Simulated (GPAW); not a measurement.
# X-ray absorption near the O K edge of BaTiO₃, by direction of the field

BaTiO₃, tetragonal, space group P4mm (No. 99); a = 4.000 Å and c = 4.018 Å. The nearest neighbours of the O atom in question are two Ti at 2.00 Å. The O K edge was computed with LDA in GPAW, from dipole transitions into the empty bands. One of the 10 atoms of the repeated cell carries a full core hole. Each line is drawn as a Gaussian of 0.9 eV full width that widens to 3.5 eV at 25 eV.

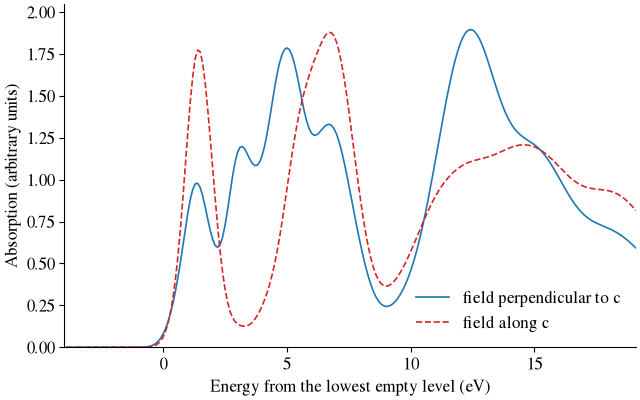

The highest maximum belongs to the field perpendicular to c, at 12.4 eV; the curve for the field along c peaks at 6.7 eV with 99 % of that height. Over the first 5 eV the field perpendicular to c meets 1.5 times the absorption of the field along c. The 1s level is round, so the dependence on direction comes from the empty p states alone. The cell is small for a core hole: its images are 5.7 Å away. The crystal has two inequivalent O sites; this is the curve of one of them, while a measurement adds them all.

Run times and hardware (GPAW, LDA, BaTiO3, cutoff 500 eV), all on 4 MPI ranks of Intel Xeon Platinum 8488C (Sapphire Rapids), shared host:

| run | atoms | k-mesh | spectrum's k-mesh | empty bands | core hole | wall time |
| --- | --- | --- | --- | --- | --- | --- |
| SCF | 5 | 6×6×6 | – | – | – | 23 s |
| core-level spectrum | 10 | 4×4×4 | 6×6×6 | 90 | FCH | 2 min |
